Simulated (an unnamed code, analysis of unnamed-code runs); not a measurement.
**LiF (Fm-3m): V_F (F centre), q = 0**

How does the lattice of LiF (Fm-3m) respond to V_F (F centre) at charge 0, and which states lie at the filling edge? The model is a cell of 64 host atoms with 1 F taken out.

Program: the unnamed code. Level of theory: plane-wave PAW DFT, r2SCAN; relaxation and single points of a defect supercell. Results are calculated unless marked as measured.

## 1. Set-up

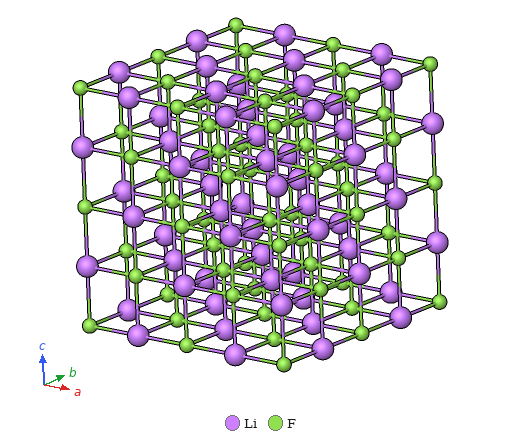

Start, viewed slightly off an axis; lithium purple, fluorine green. Some periodic images of atoms are drawn too.

The cell holds 63 atoms: 32 Li and 31 F. Cell: a = 7.979 Å, b = 7.979 Å, c = 7.979 Å, α = 90.0°, β = 90.0°, γ = 90.0°. It derives from LiF (space group Fm-3m). Nearest the centre at fractional (0.250, 0.500, 0.500): Li28 at 1.99 Å, Li27 at 1.99 Å, Li25 at 1.99 Å, Li19 at 1.99 Å, Li12 at 1.99 Å, Li56 at 1.99 Å, F31 at 2.82 Å, F29 at 2.82 Å.

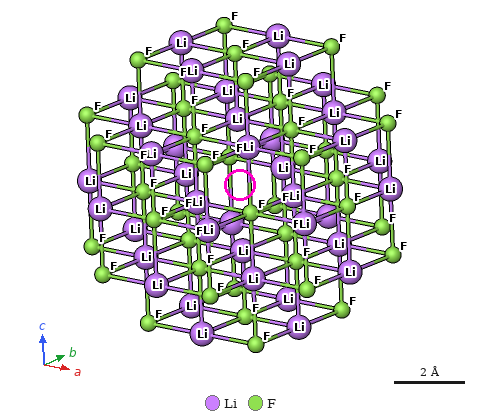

The atoms within 5 Å of the centre. A ring marks the centre wherever it is empty.

The host's dielectric constants go in as inputs: 2.09 for the electrons alone, 9.00 with the ions, computed on the host (DFPT, PBEsol, on the r2SCAN cell), and a cell off the functional's own equilibrium shifts the ionic part.

The cell's shortest repeat is 8.0 Å.

The run is spin-polarised, with the moment locked to 1 μB.

## 2. Relaxing the atoms, r2SCAN

Random displacements of about 0.05 Å break the site symmetry at the start, so that the relaxation can reach a distorted minimum if there is one. Forces are taken at the zone centre alone. The electron count is odd, so at least one spin is unpaired; this run locks the moment at 1 μB.

Input file q0_M1.relax_smeared/input.yaml:

```yaml
crystal:
  lattice:
    - [7.97926893, 0.0, 0.0]
    - [0.0, 7.97926893, 0.0]
    - [0.0, 0.0, 7.97926893]
  atoms:
    - { symbol: Li, position: [0.0, 0.0, 0.0] }
    - { symbol: Li, position: [0.0, 0.25, 0.25] }
    - { symbol: Li, position: [0.25, 0.0, 0.25] }
    - { symbol: Li, position: [0.25, 0.25, 0.0] }
    - { symbol: F, position: [0.0, 0.0, 0.25] }
    - { symbol: F, position: [0.0, 0.25, 0.0] }
    - { symbol: F, position: [0.25, 0.0, 0.0] }
    - { symbol: F, position: [0.25, 0.25, 0.25] }
    - { symbol: Li, position: [0.0, 0.0, 0.5] }
    - { symbol: Li, position: [0.0, 0.25, 0.75] }
    - { symbol: Li, position: [0.25, 0.0, 0.75] }
    - { symbol: Li, position: [0.25, 0.25, 0.5] }
    - { symbol: F, position: [0.0, 0.0, 0.75] }
    - { symbol: F, position: [0.0, 0.25, 0.5] }
    - { symbol: F, position: [0.25, 0.0, 0.5] }
    - { symbol: F, position: [0.25, 0.25, 0.75] }
    - { symbol: Li, position: [0.0, 0.5, 0.0] }
    - { symbol: Li, position: [0.0, 0.75, 0.25] }
    - { symbol: Li, position: [0.25, 0.5, 0.25] }
    - { symbol: Li, position: [0.25, 0.75, 0.0] }
    - { symbol: F, position: [0.0, 0.5, 0.25] }
    - { symbol: F, position: [0.0, 0.75, 0.0] }
    - { symbol: F, position: [0.25, 0.5, 0.0] }
    - { symbol: F, position: [0.25, 0.75, 0.25] }
    - { symbol: Li, position: [0.0, 0.5, 0.5] }
    - { symbol: Li, position: [0.0, 0.75, 0.75] }
    - { symbol: Li, position: [0.25, 0.5, 0.75] }
    - { symbol: Li, position: [0.25, 0.75, 0.5] }
    - { symbol: F, position: [0.0, 0.5, 0.75] }
    - { symbol: F, position: [0.0, 0.75, 0.5] }
    - { symbol: F, position: [0.25, 0.75, 0.75] }
    - { symbol: Li, position: [0.5, 0.0, 0.0] }
    - { symbol: Li, position: [0.5, 0.25, 0.25] }
    - { symbol: Li, position: [0.75, 0.0, 0.25] }
    - { symbol: Li, position: [0.75, 0.25, 0.0] }
    - { symbol: F, position: [0.5, 0.0, 0.25] }
    - { symbol: F, position: [0.5, 0.25, 0.0] }
    - { symbol: F, position: [0.75, 0.0, 0.0] }
    - { symbol: F, position: [0.75, 0.25, 0.25] }
    - { symbol: Li, position: [0.5, 0.0, 0.5] }
    - { symbol: Li, position: [0.5, 0.25, 0.75] }
    - { symbol: Li, position: [0.75, 0.0, 0.75] }
    - { symbol: Li, position: [0.75, 0.25, 0.5] }
    - { symbol: F, position: [0.5, 0.0, 0.75] }
    - { symbol: F, position: [0.5, 0.25, 0.5] }
    - { symbol: F, position: [0.75, 0.0, 0.5] }
    - { symbol: F, position: [0.75, 0.25, 0.75] }
    - { symbol: Li, position: [0.5, 0.5, 0.0] }
    - { symbol: Li, position: [0.5, 0.75, 0.25] }
    - { symbol: Li, position: [0.75, 0.5, 0.25] }
    - { symbol: Li, position: [0.75, 0.75, 0.0] }
    - { symbol: F, position: [0.5, 0.5, 0.25] }
    - { symbol: F, position: [0.5, 0.75, 0.0] }
    - { symbol: F, position: [0.75, 0.5, 0.0] }
    - { symbol: F, position: [0.75, 0.75, 0.25] }
    - { symbol: Li, position: [0.5, 0.5, 0.5] }
    - { symbol: Li, position: [0.5, 0.75, 0.75] }
    - { symbol: Li, position: [0.75, 0.5, 0.75] }
    - { symbol: Li, position: [0.75, 0.75, 0.5] }
    - { symbol: F, position: [0.5, 0.5, 0.75] }
    - { symbol: F, position: [0.5, 0.75, 0.5] }
    - { symbol: F, position: [0.75, 0.5, 0.5] }
    - { symbol: F, position: [0.75, 0.75, 0.75] }
  host:
    repeats: [2, 2, 2]
    atoms:
      - { symbol: Li, position: [0.0, 0.0, 0.0] }
      - { symbol: Li, position: [0.0, 0.5, 0.5] }
      # ... 6 more atoms of the perfect host
basis:
  ecutwfc: 500
  xc_grid: 2
hamiltonian:
  xc: r2scan
kpoints:
  mp_grid: { grid: [1, 1, 1] }
magnetization:
  spin_polarized: true
  initial_magnetization: 1
  spin_locking: { lock_magnetization: hard }
scf:
  occupations: { method: fermi_dirac, width: 0.01 }
  max_iter: 60
output:
  forces: true
  charged_corrections:
    epsilon: 2.09
    static_epsilon: 9.0
    defect_position: [0.25, 0.5, 0.5]
relax:
  f_tol: 0.01
  max_steps: 80
  random_displacement: { amplitude: 0.05, seed: 201 }
checkpoint:
  write: "../q0_M1.relax_smeared.run"
  compress: false
  write_wavefunctions: true
  write_every: 100000
```

The run is started by

```console
dft run input.yaml --threads 4 --pin off --max-ram 14131MiB --backend cpu --events-out ev --progress --plain --runs-dir out
```

Numbers of over 12 decimals in the logs are rounded to 6 here.

The log of the run:

```text
[... repeated set-up lines and file paths are left out, and long positions are rounded to six places ...]
Warning: This run holds its total moment fixed (magnetization.spin_locking.lock_magnetization: hard) and mixes its density by anderson or broyden (scf.mixing.algorithm, typed or taken by auto). [...]
Engine: dft, aarch64-unknown-linux-gnu
Pseudopotentials: kind: paw
Pseudopotential: Li, paw, valence charge 3, recommended cutoff 500 eV (meta_gga), Li.paw
Pseudopotential: F, paw, valence charge 7, recommended cutoff 500 eV (meta_gga), F.paw
Functional definition: r2SCAN
  parameter k0 = 0.174
  parameter k1 = 0.065
  parameter a1 = 4.9479
  exchange = r2scan_x(k0 = k0, k1 = k1, a1 = a1)
  correlation = r2scan_c
Crystal: 63 atoms, lattice volume = 508.030 Å³
Basis set: ecut = 500 eV, 12965 PW (Γ), exchange–correlation on 120×120×120 points (8 copies of the dense FFT grid, shifted against one another)
Bands: 220, of which v1, the nominal top of the filled ones, is band 157 counted from 1 (156 counted from 0)
Symmetry: 1 space group operations
k-points: 1
Non-local potential: Li, projectors of the file, l = 0: 3, l = 1: 2, l = 2: 1
Non-local potential: F, projectors of the file, l = 0: 2, l = 1: 2, l = 2: 1
PAW form: soft (Blöchl's): semilocal exchange-correlation on the pseudo side does not see the compensation charge
PAW frozen core: F, regenerated for the run's functional (the file was generated under x = pbe(κ = 0.804, μ = 0.219515), c = pbe(β = 0.066725))
PAW one-centre angular grid: Li, 302 points (default); XC on 327 of its mesh's 2665 points in the sphere
PAW one-centre angular grid: F, 302 points (default); XC on 160 Gauss nodes
Initial density: superposition of atomic densities (chi_scale 0.1, normalization cell, long waves kept (reshape's long-wave potential 0.35 eV rms))
Starting moments: Σ|m| = 1 μB on 63 of 63 sites
Initial wavefunctions: pseudopotential atomic-orbital guess
Functional: x = r2scan, c = r2scan; τ floored in thin density (d = 2e-4 eV/Å³)
iter 1 solved again at ethr=3.06e-3 eV; its pass at ethr=3.10e-3 eV (dr2=9.57e0 eV) is discarded
SCF iter   1: F=—  HF=-31763.116167 eV  |F-HF|=—  |Δ(HF+E_count)|=         —  Δρ=3.11e-2 (↑2.85e-2 ↓3.11e-2)  dr2=9.58e0  dr2_τ=1.93e-1  dr2_m=1.02e-1  M=1.000 μB ∫|m|=1.031 μB  β_m=1.20  ethr=3.06e-3  ⟨swp⟩=11.0  Hψ=3002  notcnv=0
preconditioner: auto → Resta (q_TF=auto, 2.517 Å⁻¹)  ε∞=2.9  [insulator: Δε(μ)=4.345 eV  Ē_g=16.271 eV  σ=0.010 eV  W_gap=1.00  n_scr=146 (ndim 8)  ℏωp=22.5 eV  f_vac=0.000  D(μ)=0.00/eV (n_scr^D=0)  ε∞_Penn≈2.9]
spin=Collinear: Resta preconditioning applied to the charge; magnetization (m = ρ↑ − ρ↓) channel mixes plain (no charge-response kernel on spin).
SCF iter   2: F=—  HF=-31769.362237 eV  |F-HF|=—  |Δ(HF+E_count)|=    6.25e0  Δρ=2.16e-2 (↑2.16e-2 ↓2.09e-2)  dr2=5.25e0  dr2_τ=2.38e-1  dr2_m=2.02e-3  M=1.000 μB ∫|m|=1.048 μB  β_m=1.20  ethr=3.06e-3  ⟨swp⟩=3.0  Hψ=529  notcnv=0  defer=114  κ⁻¹=1.0e0(r=1)
SCF iter   3: F=—  HF=-31771.441005 eV  |F-HF|=—  |Δ(HF+E_count)|=    2.08e0  Δρ=9.31e-3 (↑8.26e-3 ↓9.31e-3)  dr2=1.09e0  dr2_τ=3.00e-2  dr2_m=6.27e-3  M=1.000 μB ∫|m|=1.019 μB  β_m=1.20  ethr=1.68e-3  ⟨swp⟩=2.5  Hψ=557  notcnv=0  defer=114  κ⁻¹=2.2e-1(r=2)
SCF iter   4: F=—  HF=-31771.619591 eV  |F-HF|=—  |Δ(HF+E_count)|=   1.79e-1  Δρ=2.37e-3 (↑2.22e-3 ↓2.37e-3)  dr2=8.22e-2  dr2_τ=4.85e-3  dr2_m=1.01e-3  M=1.000 μB ∫|m|=1.023 μB  β_m=1.20  ethr=3.49e-4  ⟨swp⟩=4.5  Hψ=744  notcnv=0  defer=110  κ⁻¹=3.1e-2(r=3)
SCF iter   5: F=—  HF=-31771.663070 eV  |F-HF|=—  |Δ(HF+E_count)|=   4.35e-2  Δρ=1.48e-3 (↑1.48e-3 ↓1.39e-3)  dr2=1.91e-2  dr2_τ=3.81e-4  dr2_m=2.30e-4  M=1.000 μB ∫|m|=1.019 μB  β_m=1.20  ethr=2.62e-5  ⟨swp⟩=3.0  Hψ=678  notcnv=0  defer=110  κ⁻¹=5.2e-3(r=4)
SCF iter   6: F=—  HF=-31771.679340 eV  |F-HF|=—  |Δ(HF+E_count)|=   1.63e-2  Δρ=9.39e-4 (↑9.22e-4 ↓9.39e-4)  dr2=7.36e-3  dr2_τ=1.52e-4  dr2_m=1.25e-5  M=1.000 μB ∫|m|=1.020 μB  β_m=1.20  ethr=6.10e-6  ⟨swp⟩=3.0  Hψ=522  notcnv=0  defer=110  κ⁻¹=5.6e-4(r=5)
SCF iter   7: F=—  HF=-31771.686972 eV  |F-HF|=—  |Δ(HF+E_count)|=   7.63e-3  Δρ=1.93e-4 (↑1.90e-4 ↓1.93e-4)  dr2=5.45e-4  dr2_τ=1.21e-5  dr2_m=1.59e-5  M=1.000 μB ∫|m|=1.020 μB  β_m=1.20  ethr=2.35e-6  ⟨swp⟩=3.0  Hψ=664  notcnv=0  defer=110  κ⁻¹=1.5e-4(r=6)
SCF iter   8: F=—  HF=-31771.686799 eV  |F-HF|=—  |Δ(HF+E_count)|=   1.73e-4  Δρ=9.81e-5 (↑9.81e-5 ↓9.48e-5)  dr2=9.11e-5  dr2_τ=2.61e-6  dr2_m=5.51e-7  M=1.000 μB ∫|m|=1.020 μB  β_m=1.20  ethr=1.74e-7  ⟨swp⟩=2.0  Hψ=632  notcnv=0  defer=110  κ⁻¹=1.8e-5(r=7)
SCF iter   9: F=—  HF=-31771.686838 eV  |F-HF|=—  |Δ(HF+E_count)|=   3.92e-5  Δρ=6.03e-5 (↑5.93e-5 ↓6.03e-5)  dr2=3.61e-5  dr2_τ=8.80e-7  dr2_m=1.69e-7  M=1.000 μB ∫|m|=1.020 μB  β_m=1.20  ethr=2.91e-8  ⟨swp⟩=2.0  Hψ=638  notcnv=0  defer=110  κ⁻¹=3.4e-6(r=8)
SCF iter  10: F=—  HF=-31771.686863 eV  |F-HF|=—  |Δ(HF+E_count)|=   2.49e-5  Δρ=1.16e-5 (↑1.14e-5 ↓1.16e-5)  dr2=2.01e-6  dr2_τ=5.71e-8  dr2_m=1.34e-8  M=1.000 μB ∫|m|=1.020 μB  β_m=1.20  ethr=7.99e-10  ⟨swp⟩=1.5  Hψ=1093  notcnv=0  κ⁻¹=3.5e-7(r=8)
SCF iter  11: F=—  HF=-31771.686862 eV  |F-HF|=—  |Δ(HF+E_count)|=   6.74e-7  Δρ=6.74e-6 (↑6.74e-6 ↓6.49e-6)  dr2=5.32e-7  dr2_τ=2.18e-8  dr2_m=3.94e-9  M=1.000 μB ∫|m|=1.020 μB  β_m=1.20  ethr=6.42e-10  ⟨swp⟩=3.0  Hψ=1009  notcnv=0  κ⁻¹=3.1e-7(r=8)
SCF iter  12: F=-31771.686862 eV  HF=-31771.686862 eV  |F-HF|=3.34e-8  |Δ(HF+E_count)|=   4.77e-7  Δρ=3.89e-6 (↑3.76e-6 ↓3.89e-6)  dr2=1.61e-7  dr2_τ=6.42e-9  dr2_m=8.99e-10  M=1.000 μB ∫|m|=1.020 μB  ethr=1.70e-10  ⟨swp⟩=3.0  Hψ=950  notcnv=0
SCF 1 converged in 12 iterations: F = -31771.686862 eV  dr2 = 1.61e-7
  greatest PAW one-centre occupation: 0.999 electrons in one spin orbital (limit 2), on the Li atom at site 49 (counted from 0), in its partial waves of l = 0
relax step   1: F+E_penalty+E_count = -31771.68686165 eV  Δ(F+E_penalty+E_count) = +0.000e0 eV  max|allowed force component| = 4.620e-1 eV/Å  Δτ_max = 0.0000 Å  (12 SCF iters, dr2 threshold 2.50e-6 eV, accepted)
[... the SCF cycles and remarks between the steps are left out from here to the last step ...]
relax step   2: F+E_penalty+E_count = -31771.92753762 eV  Δ(F+E_penalty+E_count) = -2.407e-1 eV  max|allowed force component| = 2.896e-1 eV/Å  Δτ_max = 0.0385 Å  (8 SCF iters, dr2 threshold 1.33e-5 eV, accepted)
relax step   3: F+E_penalty+E_count = -31772.10531510 eV  Δ(F+E_penalty+E_count) = -1.778e-1 eV  max|allowed force component| = 1.383e-2 eV/Å  Δτ_max = 0.0613 Å  (8 SCF iters, dr2 threshold 5.24e-6 eV, accepted)
relax step   4: F+E_penalty+E_count = -31772.10531549 eV  Δ(F+E_penalty+E_count) = -3.920e-7 eV  max|allowed force component| = 1.408e-2 eV/Å  Δτ_max = 0.0000 Å  (4 SCF iters, accepted)
SCF iter   1: F=—  HF=-31772.105140 eV  |F-HF|=—  |Δ(HF+E_count)|=         —  Δρ=1.76e-4 (↑1.60e-4 ↓1.76e-4)  dr2=2.30e-4  dr2_τ=1.04e-3  dr2_m=9.11e-7  M=1.000 μB ∫|m|=1.020 μB  β_m=1.20  ethr=8.63e-7  ⟨swp⟩=5.0  Hψ=1136  notcnv=0  defer=110
SCF iter   2: F=—  HF=-31772.105670 eV  |F-HF|=—  |Δ(HF+E_count)|=   5.30e-4  Δρ=1.24e-4 (↑1.24e-4 ↓1.23e-4)  dr2=1.30e-4  dr2_τ=4.94e-6  dr2_m=3.50e-8  M=1.000 μB ∫|m|=1.020 μB  β_m=1.20  ethr=7.34e-8  ⟨swp⟩=2.0  Hψ=778  notcnv=0  defer=110  κ⁻¹=1.0e0(r=1)
SCF iter   3: F=—  HF=-31772.105750 eV  |F-HF|=—  |Δ(HF+E_count)|=   8.00e-5  Δρ=6.09e-5 (↑6.05e-5 ↓6.09e-5)  dr2=3.70e-5  dr2_τ=1.10e-6  dr2_m=2.47e-8  M=1.000 μB ∫|m|=1.020 μB  β_m=1.20  ethr=4.14e-8  ⟨swp⟩=1.5  Hψ=331  notcnv=0  defer=110  κ⁻¹=2.9e-2(r=2)
SCF iter   4: F=—  HF=-31772.105606 eV  |F-HF|=—  |Δ(HF+E_count)|=   1.44e-4  Δρ=1.44e-5 (↑1.44e-5 ↓1.40e-5)  dr2=1.61e-6  dr2_τ=4.28e-8  dr2_m=2.96e-9  M=1.000 μB ∫|m|=1.020 μB  β_m=1.20  ethr=1.18e-8  ⟨swp⟩=2.0  Hψ=492  notcnv=0  defer=110  κ⁻¹=4.2e-4(r=3)
SCF iter   5: F=—  HF=-31772.105606 eV  |F-HF|=—  |Δ(HF+E_count)|=   2.73e-7  Δρ=8.02e-6 (↑7.86e-6 ↓8.02e-6)  dr2=5.15e-7  dr2_τ=2.03e-8  dr2_m=1.24e-9  M=1.000 μB ∫|m|=1.020 μB  β_m=1.20  ethr=5.16e-10  ⟨swp⟩=1.5  Hψ=331  notcnv=0  defer=110  κ⁻¹=2.0e-4(r=4)
SCF iter   6: F=—  HF=-31772.105606 eV  |F-HF|=—  |Δ(HF+E_count)|=   2.34e-7  Δρ=2.59e-6 (↑2.59e-6 ↓2.58e-6)  dr2=6.78e-8  dr2_τ=3.61e-9  dr2_m=5.20e-10  M=1.000 μB ∫|m|=1.020 μB  β_m=1.20  ethr=3.19e-11  ⟨swp⟩=1.5  Hψ=1159  notcnv=0  κ⁻¹=2.8e-5(r=5)
SCF iter   7: F=-31772.105606 eV  HF=-31772.105606 eV  |F-HF|=8.17e-9  |Δ(HF+E_count)|=   4.76e-8  Δρ=1.32e-6 (↑1.24e-6 ↓1.32e-6)  dr2=1.48e-8  dr2_τ=7.19e-10  dr2_m=2.69e-10  M=1.000 μB ∫|m|=1.020 μB  ethr=2.17e-11  ⟨swp⟩=3.0  Hψ=792  notcnv=0
SCF 5 converged in 7 iterations: F = -31772.105606 eV  dr2 = 1.48e-8
relax step   5: F+E_penalty+E_count = -31772.10560610 eV  Δ(F+E_penalty+E_count) = -2.906e-4 eV  max|allowed force component| = 4.503e-3 eV/Å  Δτ_max = 0.0032 Å  (7 SCF iters, accepted)
NSCF: frozen V_eff on 1 k-points
the band table was solved once a step of the walk had ended and its energy, with any forces and stress, was formed, with the checks that follow a solve (1900 applications of the Hamiltonian). They found nothing against the state; [...]
iter 1 solved again at ethr=4.70e-12 eV; its pass at ethr=3.10e-3 eV (dr2=1.47e-8 eV) is discarded
SCF iter   1: F=—  HF=-31772.105606 eV  |F-HF|=—  |Δ(HF+E_count)|=         —  Δρ=1.32e-6 (↑1.24e-6 ↓1.32e-6)  dr2=1.47e-8  dr2_τ=7.16e-10  dr2_m=2.70e-10  M=1.000 μB ∫|m|=1.020 μB  β_m=1.20  ethr=4.70e-12  ⟨swp⟩=2.5  Hψ=1530  notcnv=0
SCF iter   2: F=-31772.105606 eV  HF=-31772.105606 eV  |F-HF|=4.55e-9  |Δ(HF+E_count)|=   4.77e-9  Δρ=9.34e-7 (↑9.34e-7 ↓9.26e-7)  dr2=8.62e-9  dr2_τ=3.62e-10  dr2_m=7.29e-12  M=1.000 μB ∫|m|=1.020 μB  ethr=4.70e-12  ⟨swp⟩=2.0  Hψ=761  notcnv=0
SCF 6 converged in 2 iterations: F = -31772.105606 eV  dr2 = 8.62e-9
NSCF: frozen V_eff on 1 k-points
the band table was solved once a step of the walk had ended and its energy, with any forces and stress, was formed, with the checks that follow a solve (1525 applications of the Hamiltonian). They found nothing against the state; [...]
SCF converged after 2 iterations
Stability not checked: this state was not tested for a lower state beside it, because the mixer in use, unlike msr1, does not test its closes by its own steps (another_mixer; see scf.mixing.algorithm and scf.lower_state_search)
Magnetization: 1.0000 μB (157.0000 up, 156.0000 down)
Absolute magnetization: 1.0206 μB (∫|ρ↑−ρ↓|, with the PAW one-centre terms)
Spin contamination: 0.0006 ħ² per cell (⟨S²⟩ above its minimum at these occupations)
Per-site moments (μB) at R_I (Å): [(4.9666675509056517e-5, 0.821959), (6.61613293380497e-5, 0.822231), (0.000283739, 0.819344), [... 60 left out ...]
Free energy (F): -31772.105606 eV
Harris-Foulkes:  -31772.105606 eV  (|F-HF|=4.55e-9)
Internal energy: -31772.105606 eV  (E = F + TS)
E sigma→0 (E₀):  -31772.105606 eV
Fermi energy:    7.725022 (↑ 8.878273, ↓ 4.579669) eV
--- Per-component energies (eV) ---
  E_band       = -4039.167586
  E_kinetic    = 7233.787572
  E_local      = -20374.958723  (includes V_loc(G=0)·N_el)
  E_nonlocal   = 1197.224313
  E_hartree    = 7212.547527
  E_xc         = -2836.903869
  E_vxc        = -4149.330660  (∫ρ·V_xc dr)
  E_paw        = -7000.194969  (= ΣΔE_a)
  E_vpaw       = -2671.618358  (= ΣTr[D̂ρ^β])
  E_aug_tail   = 0.035468  (compensation charges beyond the density's cutoff)
  E_vtau       = 300.597979  (kinetic-family band-sum trace: ∫τ·v_τ [+ j·A + Jᵃ·Aᵃ] dr)
  E_ewald      = -17202.669788
  E_core_change = -0.973137  (= ΣΔE_core)
  E_smearing   = -0.000000  (= −TS)
  E_closure    = 0.000000  (closes the sum)
  Σ components = -31772.105606   (vs F -31772.105606, Δ=0.00e0)
--- Forces (eV/Å), atoms counted from 1 ---
  atom   1  Li     0.00005310    -0.00048906     0.00023657
  atom   2  Li     0.00096480     0.00056147     0.00069825
  [... 9 atoms left out ...]
  atom  12  Li     0.00003910     0.00450546    -0.00023558
  [... 6 atoms left out ...]
  atom  19  Li     0.00031555     0.00005645     0.00449741
  [... 4 atoms left out ...]
  atom  24  F      0.00004679     0.00318803    -0.00321217
  atom  25  Li     0.00435753    -0.00025639    -0.00001343
  [... 1 atom left out ...]
  atom  27  Li     0.00002894    -0.00048829    -0.00431151
  atom  28  Li     0.00023688    -0.00444752     0.00001123
  atom  29  F     -0.00286095    -0.00006348     0.00271740
  [... 1 atom left out ...]
  atom  31  F     -0.00014848     0.00331550     0.00308658
  [... 24 atoms left out ...]
  atom  56  Li    -0.00444077    -0.00010925    -0.00019705
  [... 4 atoms left out ...]
  atom  61  F      0.00306264     0.00326557    -0.00010406
  [... 2 atoms left out ...]
  max |Σ_I F_I| component: 2.78e-4 eV/Å
--- Band table (eV) ---
  k-point 0 ↑: bands = ["-41.3912", "-41.3545", "-41.3545", "-41.3487", [... 212 left out ...] "19.5274", "19.5275", "19.5275", "19.5509"]
  k-point 0 ↓: bands = ["-41.3890", "-41.3529", "-41.3529", "-41.3477", [... 212 left out ...] "19.5287", "19.5287", "19.5287", "19.5541"]
--- Relaxed structure (5 steps of the walk, 5 accepted, 0 SCFs on fresh bases) ---
  F+E_penalty+E_count = -31772.10560610 eV   max|allowed force component| = 4.503e-3 eV/Å
  atoms:
    - { symbol: Li, position: [-0.000604, -0.000197, 3.179512872676676e-5] }
    - { symbol: Li, position: [-0.000167, 0.249980, 0.250234] }
    [... 9 atoms left out ...]
    - { symbol: Li, position: [0.249648, 0.244703, 0.500054] }
    [... 6 atoms left out ...]
    - { symbol: Li, position: [0.249631, 0.499769, 0.244957] }
    [... 4 atoms left out ...]
    - { symbol: F, position: [0.249659, 0.750800, 0.249035] }
    - { symbol: Li, position: [-0.005421, 0.499791, 0.500040] }
    [... 1 atom left out ...]
    - { symbol: Li, position: [0.249649, 0.499803, 0.755124] }
    - { symbol: Li, position: [0.249637, 0.754875, 0.500040] }
    - { symbol: F, position: [-0.001353, 0.499794, 0.751066] }
    [... 1 atom left out ...]
    - { symbol: F, position: [0.249669, 0.750802, 0.751054] }
    [... 24 atoms left out ...]
    - { symbol: Li, position: [0.504749, 0.499779, 0.500051] }
    [... 4 atoms left out ...]
    - { symbol: F, position: [0.500677, 0.750791, 0.500046] }
    [... 2 atoms left out ...]
```

Elapsed: 65 s, on 4 threads of Arm Neoverse V2, shared host; peak memory 1.3 GiB; 4.2 min of CPU time.

[end of part 1 of 2]

[Logs are printed without paths, hosts, clocks, repeated set-up lines and the standing remarks that a program may print on its own settings, such as how far it seeks lower states.]

[Hosts, paths, dates, database ids (printed as entryN), source tags and the programs' standing remarks are cut or masked in the printed files.]

[A defect's name tells the site on which it was built; relaxed atoms can leave that site.]

[For some hosts the program warned that the k-mesh of the response run may be too coarse for force constants and the static dielectric constant; such warnings are not shown here.]
